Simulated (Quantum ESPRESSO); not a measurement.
# Infrared spectrum of NaI from first principles

NaI (space group Fm3̄m, No. 225); a = 6.244 Å. Zone-centre modes computed with LDA in Quantum ESPRESSO. Each line is drawn with a width of 4 cm⁻¹, chosen for the plot; the lines are those of transverse modes, and the longitudinal ones of polar modes lie higher.

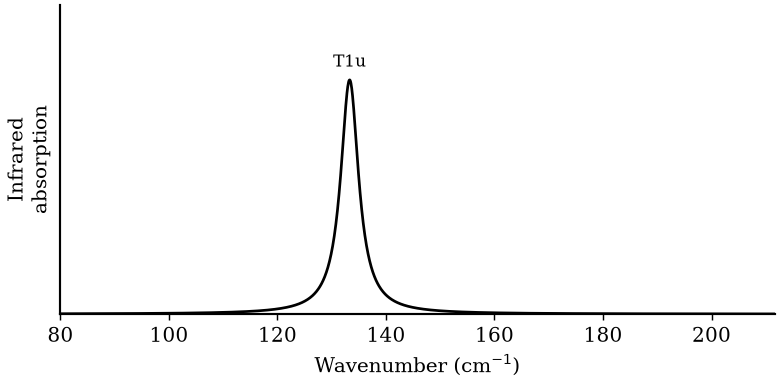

With two atoms in the primitive cell there are 3 optical modes. The two transverse ones lie at 133.3 cm⁻¹; the longitudinal one is lifted by its electric field.

[This study's Quantum ESPRESSO runs used version 7.5.]
